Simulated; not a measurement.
**AlLiH₂ (singlet): one geometry, many settings at distance Al1–Li2 = 4.908 Å**

What do other methods and options give for AlLiH₂ (singlet) at this geometry, and how long do they take?

Program: an electronic-structure code, Gaussian basis. Level of theory: the settings change from run to run. These are calculated values, not measurements.

41 further runs of the same task are left out: 22 for a known fault of the program, 15 that didn't finish, 4 set aside as unsound or not needed.

**1. The geometry**

The geometry derives from a PBE0/def2-TZVP stationary point (not a proven minimum). One bond is set to the value named and the two fragments are kept rigid.

4 atoms, charge 0, spin multiplicity 1.

Atoms are counted from 1 here; the program's logs count them from 0.

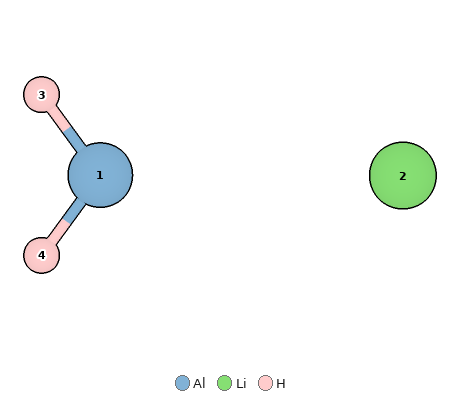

The structure; aluminium light blue, lithium green, hydrogen pink; atoms are numbered from 1 in the order of the file.

**2. CASSCF(10,6)/STO-3G**

File in.yaml:

```yaml
crystal:
  periodic: [false, false, false]
  atoms:
    - {symbol: Al, position_ang: [0.000000, 0.000000, 0.894488]}
    - {symbol: Li, position_ang: [0.000000, 0.000000, -4.013512]}
    - {symbol: H, position_ang: [0.000000, 1.307862, 1.846897]}
    - {symbol: H, position_ang: [0.000000, -1.307862, 1.846897]}
basis:
  gaussian: {orbitals: STO-3G}
hamiltonian: {pseudopotentials: {relativity: scalar}}
correlation: {active_space: {window: {electrons: 10, orbitals: 6}}}
```

Run with:

```
dft run in.yaml --threads 1 --pin off --events-out ev --progress --plain --max-ram 2393MiB
```

Output:

```text
Functional definition: HF
  name "HF"
  cite "Fock, Z. Phys. 61, 126 (1930) doi:10.1007/BF01340294"
  parent pbe
  exchange = exact_x
  correlation = 0
174 factors; integrals over basis functions are off by at most 1.9e-4 eV
mean field evaluation 1: about -6736.1071 eV, gradient 1.4e1 eV
mean field evaluation 2: about -6736.1036 eV, gradient 1.4e1 eV
mean field evaluation 4: about -6738.5232 eV, gradient 4.0e0 eV
mean field evaluation 8: about -6738.7445 eV, gradient 1.1e-1 eV
mean field evaluation 16: about -6735.7782 eV, gradient 8.2e0 eV
mean field -6738.74472442 eV, -247.6443009373 hartree, gradient 8.0e-7 eV, S^2 0.000000; 2 other end points of the search recorded, 0 dependent functions left out
reference -6738.74472442 eV, -247.6443009373 hartree; 9, 9 occupied and 7, 7 virtual orbitals, 174 factors
state -6740.89723566 eV, -247.7234042663 hartree
Total energy: -6740.89723566 eV, -247.7234042663 hartree
Relativity: scalar
```

Run time: 0.21 s. Hardware: 1 thread of AMD EPYC 9B14, shared host.

From the report: 36 determinants; active occupations 2.00, 2.00, 2.00, 2.00, 1.29, 0.71.

**3. CASCI(4,4)/6-31G**

in.yaml, as its differences from that of step 2:

```diff
@@ -8,4 +8,3 @@
 basis:
-  gaussian: {orbitals: STO-3G}
-hamiltonian: {pseudopotentials: {relativity: scalar}}
-correlation: {active_space: {window: {electrons: 10, orbitals: 6}}}
+  gaussian: {orbitals: 6-31G}
+correlation: {active_space: {window: {electrons: 4, orbitals: 4}, fixed_orbitals: true, states: [{multiplicity: 1, weights: [0.5, 1, 0.5, 1]}, {multiplicity: 3, weights: [1]}]}}
```

Launched as before.

Output:

```text
Functional definition: HF
  name "HF"
  cite "Fock, Z. Phys. 61, 126 (1930) doi:10.1007/BF01340294"
  parent pbe
  exchange = exact_x
  correlation = 0
538 factors; integrals over basis functions are off by at most 8.4e-8 eV
mean field evaluation 1: about -6812.4097 eV, gradient 7.4e0 eV
mean field evaluation 2: about -6812.4129 eV, gradient 7.4e0 eV
mean field evaluation 4: about -6813.2357 eV, gradient 9.5e-1 eV
mean field evaluation 8: about -6813.2491 eV, gradient 1.1e-3 eV
mean field -6813.24907543 eV, -250.3822853361 hartree, gradient 6.2e-6 eV, S^2 0.000000; 0 other end points of the search recorded, 0 dependent functions left out
reference -6813.24907543 eV, -250.3822853361 hartree; 9, 9 occupied and 17, 17 virtual orbitals, 538 factors
state -6813.68232602 eV, -250.3982070015 hartree
state -6812.25704201 eV, -250.3458287801 hartree
state -6811.53345262 eV, -250.3192373607 hartree
state -6808.09698320 eV, -250.1929494388 hartree
state -6813.47841050 eV, -250.3907132443 hartree
Total energy: -6811.61008126 eV, -250.3220534111 hartree
```

Run time: 0.18 s. Hardware: 1 thread of AMD EPYC 9B14, shared host.

From the report: 10 determinants; active occupations (of the averaged states) 1.75, 1.47, 0.66, 0.13.

**4. MRCISD+Q(relaxed)(2,8)/6-31G**

in.yaml, as its differences from that of step 3:

```diff
@@ -9,2 +9,2 @@
   gaussian: {orbitals: 6-31G}
-correlation: {active_space: {window: {electrons: 4, orbitals: 4}, fixed_orbitals: true, states: [{multiplicity: 1, weights: [0.5, 1, 0.5, 1]}, {multiplicity: 3, weights: [1]}]}}
+correlation: {method: fic_mrcisd_q_relaxed, electrons: valence, active_space: {window: {electrons: 2, orbitals: 8}, states: [{multiplicity: 1, weights: [0.5, 0.5, 1]}, {multiplicity: 3, weights: [1]}], root: 0}}
```

Launched as before.

Output, cut to the lines that bear on the results:

```text
Functional definition: HF
  name "HF"
  cite "Fock, Z. Phys. 61, 126 (1930) doi:10.1007/BF01340294"
  parent pbe
[...]
538 factors; integrals over basis functions are off by at most 8.4e-8 eV
[...]
mean field -6813.24907543 eV, -250.3822853361 hartree, gradient 6.2e-6 eV, S^2 0.000000; 0 other end points of the search recorded, 0 dependent functions left out; unrestricted orbitals would lower it
reference -6813.24907543 eV, -250.3822853361 hartree; 9, 9 occupied and 17, 17 virtual orbitals, 538 factors
state -6814.38328386 eV, -250.4239667268 hartree
state -6812.87101595 eV, -250.3683919065 hartree
state -6812.31471464 eV, -250.3479482104 hartree
contracted CI cycle   1: correlation 0.00000000 eV, 0.0000000000 hartree, residual 6.84e0 eV
contracted CI cycle   2: correlation -1.15895437 eV, -0.0425907876 hartree, residual 1.24e0 eV
[...]
state -6814.19850930 eV, -250.4171763870 hartree
contracted CI cycle   1: correlation 0.00000000 eV, 0.0000000000 hartree, residual 6.83e0 eV
contracted CI cycle   2: correlation -1.15833082 eV, -0.0425678726 hartree, residual 1.26e0 eV
contracted CI cycle   3: correlation -1.21314917 eV, -0.0445824097 hartree, residual 3.80e-1 eV
contracted CI cycle   4: correlation -1.21765366 eV, -0.0447479466 hartree, residual 1.10e-1 eV
contracted CI cycle   5: correlation -1.21807832 eV, -0.0447635525 hartree, residual 3.71e-2 eV
contracted CI cycle   6: correlation -1.21812555 eV, -0.0447652883 hartree, residual 1.30e-2 eV
contracted CI cycle   7: correlation -1.21813117 eV, -0.0447654948 hartree, residual 4.75e-3 eV
contracted CI cycle   8: correlation -1.21813186 eV, -0.0447655201 hartree, residual 1.59e-3 eV
contracted CI cycle   9: correlation -1.21813194 eV, -0.0447655231 hartree, residual 4.51e-4 eV
state -6814.19850930 eV, -250.4171763870 hartree; corrected -6815.46946502 eV, -250.4638831482 hartree
Total energy: -6815.65282223 eV, -250.4706214015 hartree
```

Wall time 4.8 s (1 thread of AMD EPYC 9B14, shared host).

From the report: 40 determinants; active occupations (of the averaged states) 1.09, 0.50, 0.33, 0.07, 0.01, 0.00, 0.00, 0.00.

**5. HF/6-31G**

File in.yaml:

```yaml
crystal:
  periodic: [false, false, false]
  atoms:
    - {symbol: Al, position_ang: [0.000000, 0.000000, 0.894488]}
    - {symbol: Li, position_ang: [0.000000, 0.000000, -4.013512]}
    - {symbol: H, position_ang: [0.000000, 1.307862, 1.846897]}
    - {symbol: H, position_ang: [0.000000, -1.307862, 1.846897]}
basis:
  gaussian: {orbitals: 6-31G, point_charges: [{charge: -0.50, position_ang: [4.378, 0.029, 0.871]}]}
magnetization: {spin_polarized: false}
hamiltonian: {xc: hf}
output: {orbitals: {seedname: orbitals}}
```

Launched as before.

Output:

```text
Functional definition: HF
  name "HF"
  cite "Fock, Z. Phys. 61, 126 (1930) doi:10.1007/BF01340294"
  parent pbe
  exchange = exact_x
  correlation = 0
328 factors; integrals over basis functions are off by at most 1.6e-4 eV
mean field evaluation 1: about -6812.4897 eV, gradient 7.0e0 eV
mean field evaluation 2: about -6812.4924 eV, gradient 7.0e0 eV
mean field evaluation 4: about -6813.1746 eV, gradient 9.1e-1 eV
mean field evaluation 8: about -6813.1873 eV, gradient 2.0e-3 eV
mean field -6813.18726888 eV, -250.3800139870 hartree, gradient 2.7e-5 eV, S^2 0.000000; 0 other end points of the search recorded, 0 dependent functions left out
reference -6813.18726888 eV, -250.3800139870 hartree; 9, 9 occupied and 17, 17 virtual orbitals, 328 factors
Total energy: -6813.18726888 eV, -250.3800139870 hartree
```

Run time: 0.12 s. Hardware: 1 thread of AMD EPYC 9B14, shared host.

**6. CCSDT(Q)/6-31G**

in.yaml, as its differences from that of step 5:

```diff
@@ -8,5 +8,6 @@
 basis:
-  gaussian: {orbitals: 6-31G, point_charges: [{charge: -0.50, position_ang: [4.378, 0.029, 0.871]}]}
+  gaussian: {orbitals: 6-31G}
 magnetization: {spin_polarized: false}
-hamiltonian: {xc: hf}
-output: {orbitals: {seedname: orbitals}}
+hamiltonian: {xc: {name: PBE0}}
+correlation: {method: ccsdt_q, electrons: outside_noble_gas}
+output: {forces: true}
```

Same command.

Output, cut to the lines that bear on the results:

```text
Functional definition: PBE0
  name "PBE0"
  cite "Adamo & Barone, J. Chem. Phys. 110, 6158 (1999) doi:10.1063/1.478522"
  cite "Perdew, Burke & Ernzerhof, Phys. Rev. Lett. 77, 3865 (1996) doi:10.1103/PhysRevLett.77.3865"
  parent pbe
[...]
538 factors; integrals over basis functions are off by at most 8.4e-8 eV
[...]
mean field -6826.51908059 eV, -250.8699490309 hartree, gradient 8.7e-7 eV, S^2 0.000000; 0 other end points of the search recorded, 0 dependent functions left out; unrestricted orbitals would lower it
unrestricted determinant -6814.28369506 eV, -250.4203069060 hartree, S^2 0.9464
6 core orbitals not correlated: weight in the atoms' cores, before any rotation towards them, 1.000 or more for the frozen orbitals, at most 0.000 for the correlated occupied ones
reference -6813.04762185 eV, -250.3748820534 hartree; 3, 3 occupied and 17, 17 virtual orbitals, 538 factors
second order -1.59149691 eV of doubles, -0.11260169 eV of singles
cycle   1  -1.98849421 eV  change   -4.0e-1 eV  update   1.2e-1
[...]
cycle  18  -2.54723124 eV  change   -8.4e-8 eV  update   3.7e-7
perturbative correction -0.00838898 eV, -0.0003082894 hartree
WARN: these amplitudes may be one of several solutions (largest doubles amplitude 0.49, level shift 0.68 eV)
[...]
Total energy: -6815.60324207 eV, -250.4687993644 hartree
Atom 0 at     0.000000     0.000000     0.894488 Å, force     0.000000     0.000000    -0.247806 eV/Å
Atom 1 at     0.000000     0.000000    -4.013512 Å, force     0.000000    -0.000000     0.245417 eV/Å
Atom 2 at     0.000000     1.307862     1.846897 Å, force     0.000000     0.471365     0.001195 eV/Å
Atom 3 at     0.000000    -1.307862     1.846897 Å, force     0.000000    -0.471365     0.001195 eV/Å
Dipole moment:    -0.000000    -0.000000    -0.617962 e Å
```

Wall time 2.3 s (1 thread of AMD EPYC 9B14, shared host).

From the report: correlation -2.5556 eV; T1 0.060; largest double amplitude 0.49. The orbitals are Kohn-Sham ones, so correlation energy and T1 don't compare with those on Hartree-Fock orbitals. The report flags that the cluster equations may have other roots.

**7. MP2 on UHF/def2-SVPD**

in.yaml, as its differences from that of step 6:

```diff
@@ -8,6 +8,4 @@
 basis:
-  gaussian: {orbitals: 6-31G}
-magnetization: {spin_polarized: false}
-hamiltonian: {xc: {name: PBE0}}
-correlation: {method: ccsdt_q, electrons: outside_noble_gas}
-output: {forces: true}
+  gaussian: {orbitals: def2-SVPD}
+magnetization: {spin_polarized: true, initial_magnetization: 0}
+correlation: {method: mp2, electrons: outside_noble_gas}
```

Same command.

Output, cut to the lines that bear on the results:

```text
Functional definition: HF
  name "HF"
  cite "Fock, Z. Phys. 61, 126 (1930) doi:10.1007/BF01340294"
  parent pbe
[...]
537 factors; integrals over basis functions are off by at most 1.1e-3 eV
[...]
mean field -6813.01306716 eV, -250.3736121918 hartree, gradient 7.8e-6 eV, S^2 0.946511; 7 other end points of the search recorded, 0 dependent functions left out
6 core orbitals not correlated: weight in the atoms' cores, before any rotation towards them, 1.000 or more for the frozen orbitals, at most 0.000 for the correlated occupied ones
reference -6813.01306716 eV, -250.3736121918 hartree; 3, 3 occupied and 43, 43 virtual orbitals, 537 factors
second order -1.63098401 eV of doubles, -0.00000000 eV of singles
Total energy: -6814.64405116 eV, -250.4335497486 hartree
```

Wall time 0.63 s (1 thread of AMD EPYC 9B14, shared host).

From the report: ⟨S²⟩ of the determinant 0.947 (pure singlet: 0.00). The determinant is far from a pure spin state, so its energy mixes those of several spin states (harmless only where they are near-degenerate, as at dissociation).

**8. MRCISD+Q(relaxed)(2,3)/6-31G**

in.yaml, as its differences from that of step 7:

```diff
@@ -8,4 +8,4 @@
 basis:
-  gaussian: {orbitals: def2-SVPD}
-magnetization: {spin_polarized: true, initial_magnetization: 0}
-correlation: {method: mp2, electrons: outside_noble_gas}
+  gaussian: {orbitals: 6-31G, point_charges: [{charge: -1.00, position_ang: [4.223, -0.361, -0.447]}]}
+correlation: {method: fic_mrcisd_q_relaxed, electrons: valence, active_space: {window: {electrons: 2, orbitals: 3}}}
+accuracy: high
```

Same command.

Output, cut to the lines that bear on the results:

```text
Functional definition: HF
  name "HF"
  cite "Fock, Z. Phys. 61, 126 (1930) doi:10.1007/BF01340294"
  parent pbe
[...]
569 factors; integrals over basis functions are off by at most 3.1e-9 eV
[...]
mean field -6813.29024245 eV, -250.3837981960 hartree, gradient 1.3e-8 eV, S^2 0.000000; 0 other end points of the search recorded, 0 dependent functions left out; unrestricted orbitals would lower it
reference -6813.29024245 eV, -250.3837981960 hartree; 9, 9 occupied and 17, 17 virtual orbitals, 569 factors
state -6814.74237704 eV, -250.4371631580 hartree
contracted CI cycle   1: correlation 0.00000000 eV, 0.0000000000 hartree, residual 6.82e0 eV
contracted CI cycle   2: correlation -1.15229221 eV, -0.0423459578 hartree, residual 1.18e0 eV
contracted CI cycle   3: correlation -1.19898250 eV, -0.0440617942 hartree, residual 3.92e-1 eV
[...]
contracted CI cycle   8: correlation -1.20488570 eV, -0.0442787326 hartree, residual 4.48e-3 eV
contracted CI cycle   9: correlation -1.20488645 eV, -0.0442787602 hartree, residual 1.71e-3 eV
contracted CI cycle  10: correlation -1.20488659 eV, -0.0442787655 hartree, residual 9.00e-4 eV
contracted CI cycle  11: correlation -1.20488662 eV, -0.0442787666 hartree, residual 4.47e-4 eV
contracted CI cycle  12: correlation -1.20488663 eV, -0.0442787669 hartree, residual 1.98e-4 eV
contracted CI cycle  13: correlation -1.20488663 eV, -0.0442787670 hartree, residual 5.77e-5 eV
contracted CI cycle  14: correlation -1.20488663 eV, -0.0442787670 hartree, residual 2.10e-5 eV
contracted CI cycle  15: correlation -1.20488663 eV, -0.0442787670 hartree, residual 8.45e-6 eV
contracted CI cycle  16: correlation -1.20488663 eV, -0.0442787670 hartree, residual 3.37e-6 eV
state -6814.74237704 eV, -250.4371631580 hartree; corrected -6815.99843521 eV, -250.4833224442 hartree
Total energy: -6815.99843521 eV, -250.4833224442 hartree
```

Wall time 0.75 s (1 thread of AMD EPYC 9B14, shared host).

From the report: 9 determinants; active occupations 1.34, 0.66, 0.00.

**9. CISD/cc-pVDZ**

File in.yaml:

```yaml
crystal:
  periodic: [false, false, false]
  atoms:
    - {symbol: Al, position_ang: [0.000000, 0.000000, 0.894488]}
    - {symbol: Li, position_ang: [0.000000, 0.000000, -4.013512]}
    - {symbol: H, position_ang: [0.000000, 1.307862, 1.846897]}
    - {symbol: H, position_ang: [0.000000, -1.307862, 1.846897]}
basis:
  gaussian: {orbitals: cc-pVDZ}
correlation: {active_space: {ras: {orbitals: [9, 0, 33], electrons: 18, max_holes: 2, max_particles: 2}, fixed_orbitals: true}}
accuracy: high
```

The command is unchanged.

Output:

```text
Functional definition: HF
  name "HF"
  cite "Fock, Z. Phys. 61, 126 (1930) doi:10.1007/BF01340294"
  parent pbe
  exchange = exact_x
  correlation = 0
846 factors; integrals over basis functions are off by at most 3.4e-9 eV
mean field evaluation 1: about -6813.2775 eV, gradient 8.5e0 eV
mean field evaluation 2: about -6813.2797 eV, gradient 8.5e0 eV
mean field evaluation 4: about -6814.1971 eV, gradient 9.7e-1 eV
mean field evaluation 8: about -6814.2117 eV, gradient 1.1e-3 eV
mean field -6814.21170253 eV, -250.4176612293 hartree, gradient 2.3e-8 eV, S^2 0.000000; 0 other end points of the search recorded, 0 dependent functions left out
reference -6814.21170253 eV, -250.4176612293 hartree; 9, 9 occupied and 33, 33 virtual orbitals, 846 factors
state -6817.18462246 eV, -250.5269140217 hartree
Total energy: -6817.18462246 eV, -250.5269140217 hartree
```

Run time: 2.1 s. Hardware: 1 thread of AMD EPYC 9B14, shared host.

From the report: 35,130 determinants.

**10. MP2 on RHF/6-31G**

in.yaml, as its differences from that of step 9:

```diff
@@ -8,4 +8,4 @@
 basis:
-  gaussian: {orbitals: cc-pVDZ}
-correlation: {active_space: {ras: {orbitals: [9, 0, 33], electrons: 18, max_holes: 2, max_particles: 2}, fixed_orbitals: true}}
-accuracy: high
+  gaussian: {orbitals: 6-31G}
+magnetization: {spin_polarized: false}
+correlation: {method: mp2, electrons: outside_noble_gas}
```

Same command.

Output, cut to the lines that bear on the results:

```text
Functional definition: HF
  name "HF"
  cite "Fock, Z. Phys. 61, 126 (1930) doi:10.1007/BF01340294"
  parent pbe
[...]
328 factors; integrals over basis functions are off by at most 1.6e-4 eV
[...]
mean field -6813.24901174 eV, -250.3822829954 hartree, gradient 6.0e-6 eV, S^2 0.000000; 0 other end points of the search recorded, 0 dependent functions left out; unrestricted orbitals would lower it
[...]
unrestricted determinant -6814.28362131 eV, -250.4203041958 hartree, S^2 0.9463
6 core orbitals not correlated: weight in the atoms' cores, before any rotation towards them, 1.000 or more for the frozen orbitals, at most 0.000 for the correlated occupied ones
reference -6813.24901174 eV, -250.3822829954 hartree; 3, 3 occupied and 17, 17 virtual orbitals, 328 factors
second order -1.39675490 eV of doubles, -0.00000000 eV of singles
Total energy: -6814.64576664 eV, -250.4336127912 hartree
```

Wall time 0.15 s (1 thread of AMD EPYC 9B14, shared host).

**11. The runs in one table**

Where basis and cores are those of an earlier FCI/6-31G run (-6815.6400 eV), and the state is the same kind, the miss against it is given. † marks a result that the program doubts.

```tsv
level	correlated	functions	energy (eV)	from FCI (meV)	time
CASSCF(10,6)/STO-3G (relativity set)		16	-6740.8972		0.21 s
CASCI(4,4)/6-31G (mean of several states)		26	-6811.6101		0.18 s
MRCISD+Q(relaxed)(2,8)/6-31G (lowest root of an average)	valence	26	-6815.6528		4.8 s
HF/6-31G (beside a point charge)		26	-6813.1873		0.12 s
CCSDT(Q)/6-31G (on PBE0 orbitals) †	outside noble gas	26	-6815.6032	36.8	2.3 s
MP2 on UHF/def2-SVPD	outside noble gas	52	-6814.6441		0.63 s
MRCISD+Q(relaxed)(2,3)/6-31G (beside a point charge)	valence	26	-6815.9984		0.75 s
CISD/cc-pVDZ	all	42	-6817.1846		2.1 s
MP2 on RHF/6-31G	outside noble gas	26	-6814.6458	994.2	0.15 s
```

**12. Results**

```
quantity                                                            value
    runs                                                                9
quickest                         HF/6-31G (beside a point charge), 0.12 s
 slowest  MRCISD+Q(relaxed)(2,8)/6-31G (lowest root of an average), 4.8 s
```

**Reading.** Total energies in different bases, with other cores or another treatment of relativity can't be set against each other. MRCISD+Q(relaxed)(2,8)/6-31G (lowest root of an average) took 40 times as long as HF/6-31G (beside a point charge); the jobs differ in more than the method. Among the correlated runs with a miss given, it spans +37 to +994 meV. Cores frozen from Kohn-Sham orbitals shift the total energy.
